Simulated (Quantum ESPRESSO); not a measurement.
# Bands of SnTe along high-symmetry lines

SnTe (space group Fm3̄m, No. 225), with a = 6.302 Å. These bands were calculated in Quantum ESPRESSO with the PBE functional (a plane-wave cutoff of 1197 eV). Dots are the computed points. Zero is the top of the valence band.

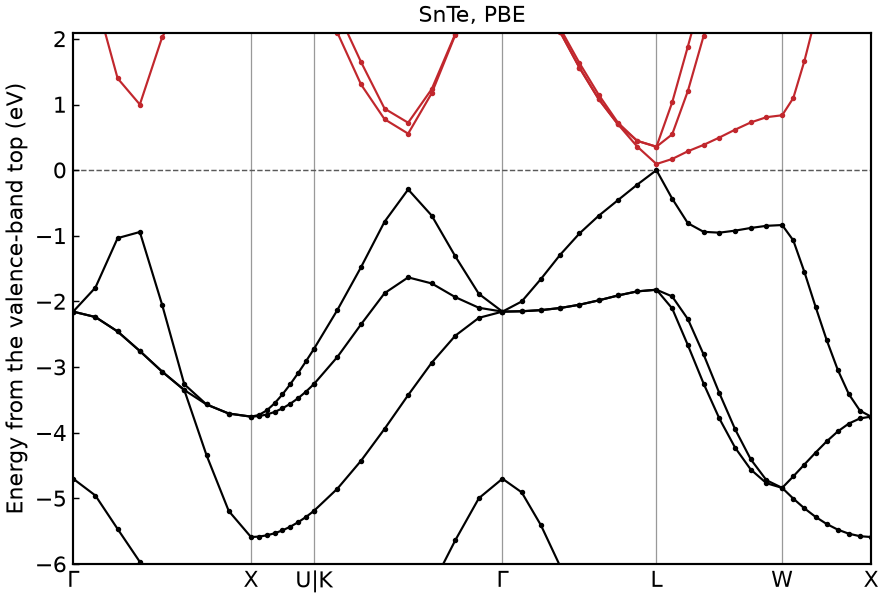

Both band edges lie at L on this path. The gap is 0.09 eV and direct on this path, to within 0.01 eV. No spin–orbit coupling is included, which for Te and Sn changes the bands noticeably.

Measured cost of this study's runs, whether or not they are used above (Quantum ESPRESSO's pw.x, PBE, SnTe, 2 atoms, cutoff 88 Ry), all on 4 MPI ranks of Arm Neoverse V2, shared host:

| run | k-mesh | wall time |
| --- | --- | --- |
| SCF | 6×6×6 | 14 s |
| bands at fixed density | – | 8.8 s |

Each time is that of one step. Some steps read the files of earlier runs, which need not all be listed here.

[This study's Quantum ESPRESSO runs used version 7.5.]
